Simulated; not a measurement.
## Single-point calculation of SiHICl (charge +1)

SiHICl, charge +1, computed with RKS wB97M-V/def2-TZVPP.

The geometry comes from this level: PBE0-D4/def2-TZVP.

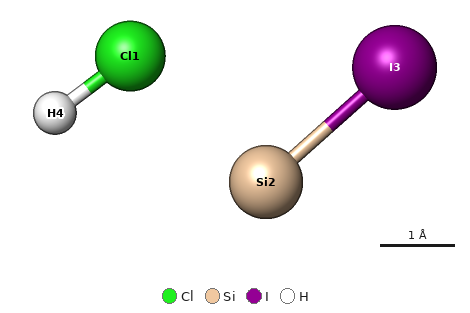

The structure (ball-and-stick view, seen on its broad side; atoms are numbered from 1 in the order of the input). Bond lengths as drawn: Cl–H 1.29 Å and I–Si 2.36 Å.

## Key numbers

- outcome: converged
- total energy: −28509.1539 eV
- SCF solution under orbital rotations: stable
- hardware: 2 threads of Arm Neoverse V1, 23 GiB of memory available, shared host
- wall time: 7.5 s (CPU time 14 s)
- peak memory: 0.42 GiB

## Input file
```yaml
crystal:
  periodic: [false, false, false]
  atoms:
    - {symbol: Cl, position_ang: [0.468939, 1.137628, -0.230357]}
    - {symbol: Si, position_ang: [-0.879230, -0.986399, 0.078457]}
    - {symbol: I, position_ang: [0.913654, -2.261431, 0.931521]}
    - {symbol: H, position_ang: [-0.446444, 1.918325, -0.705886]}
basis:
  gaussian: {orbitals: def2-TZVPP}
total_charge: 1
hamiltonian: {xc: {name: wB97M-V}}
```

Launched with:
```bash
dft run in.yaml --threads 2 --pin off --events-out ev --progress --plain --max-ram 4352MiB
```

## Log
```
Functional definition: wB97M-V
  name "wB97M-V"
  cite "Mardirossian & Head-Gordon, J. Chem. Phys. 144, 214110 (2016) doi:10.1063/1.4952647"
  cite "Becke, J. Chem. Phys. 107, 8554 (1997) doi:10.1063/1.475007"
  cite "Vydrov & Van Voorhis, J. Chem. Phys. 133, 244103 (2010) doi:10.1063/1.3521275"
  # Of w^i u^j: cxij and so on, Table III.
  parameter omega = 0.3/bohr
  parameter cx = 0.15
  parameter cx01 = 1.007
  parameter cx10 = 0.259
  parameter css00 = 0.443
  parameter css04 = -1.437
  parameter css10 = -4.535
  parameter css20 = -3.390
  parameter css43 = 4.278
  parameter cos00 = 1.000
  parameter cos10 = 1.358
  parameter cos20 = 2.924
  parameter cos21 = -8.812
  parameter cos60 = -1.390
  parameter cos61 = 9.142
  parameter b = 6.0
  parameter c = 0.01
  gx(w, u) = 1 - cx + cx01*u + cx10*w
  gss(w, u) = css00 + css04*u^4 + css10*w + css20*w^2 + css43*w^4*u^3
  gos(w, u) = cos00 + cos10*w + (cos20 + cos21*u)*w^2 + (cos60 + cos61*u)*w^6
  exchange = spin_sum(e_x_unif_sr(omega)*gx(b97_w, b97_u_x)) + cx*exact_x_sr(omega) + exact_x_lr(omega)
  correlation = spin_sum(e_c_pw_mod_same_spin*gss(b97_w, b97_u_same))
      + integral(e_c_pw_mod_opposite_spin*gos(b97_w_opposite, b97_u_opposite)) + vv10(b, c)
1049 factors; their error is unknown
186 factors; integrals over basis functions are off by at most 7.3e-5 eV
mean field evaluation 1: about -28507.1860 eV, gradient 2.5e1 eV
mean field evaluation 2: about -28507.9210 eV, gradient 2.2e1 eV
mean field evaluation 4: about -28508.9655 eV, gradient 1.2e0 eV
mean field evaluation 8: about -28508.9733 eV, gradient 4.4e-2 eV
mean field evaluation 16: about -28509.1539 eV, gradient 1.4e-4 eV
mean field -28509.15389245 eV, -1047.6920813490 hartree, gradient 5.2e-5 eV, S^2 0.000000; 0 other end points of the search recorded, 0 dependent functions left out
reference -28509.15393242 eV, -1047.6920828177 hartree; 28, 28 occupied and 120, 120 virtual orbitals, 1049 factors
Total energy: -28509.15393242 eV, -1047.6920828177 hartree
```
